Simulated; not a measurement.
# Which transitions make the dielectric constant of NaCl?

NaCl, cubic, space group Fm3̄m (No. 225); a = 5.620 Å. The run used PBE, for independent particles, on a mesh of 8 × 8 × 8 k-points, with Gaussian lines of 0.25 eV full width.

By the Kramers–Kronig relation, ε₂ at all energies fixes ε₁ at zero, which with the ions held still is ε∞.

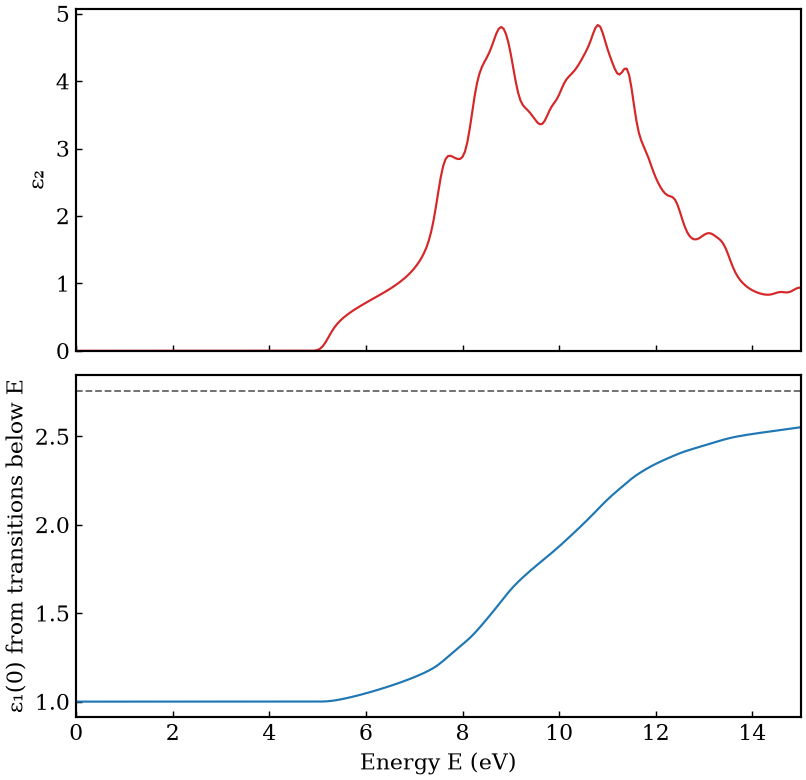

The lower curve adds up the transitions by ε₁(0) = 1 + (2/π) ∫ ε₂(E)/E dE, from zero to the energy on the axis. The dashed line marks where the run's own curve of ε₁ starts, 2.76. Half of what exceeds 1 is reached at 10.0 eV; transitions above 12 eV add 0.41. The integral ends at 2.55; the missing 0.21 belongs to transitions beyond the plot. Weighted with E instead of 1/E, the same integral counts electrons: up to 15 eV it comes to 4.9 electrons for each NaCl.

Without local fields ε∞ as a rule comes out larger than with them. No excitons are included, and in a crystal with so wide a gap they dominate the measured onset. Since PBE tends to underestimate gaps, a measured ε∞ is probably lower.

Unless a measurement is named, the values are calculated.

Measured cost: 3.3 s on 4 threads of Arm Neoverse V1, shared host (SCF and optical response, PBE, NaCl, 2 atoms, k-mesh 7×7×7, cutoff 420 eV, dense mesh 8×8×8).
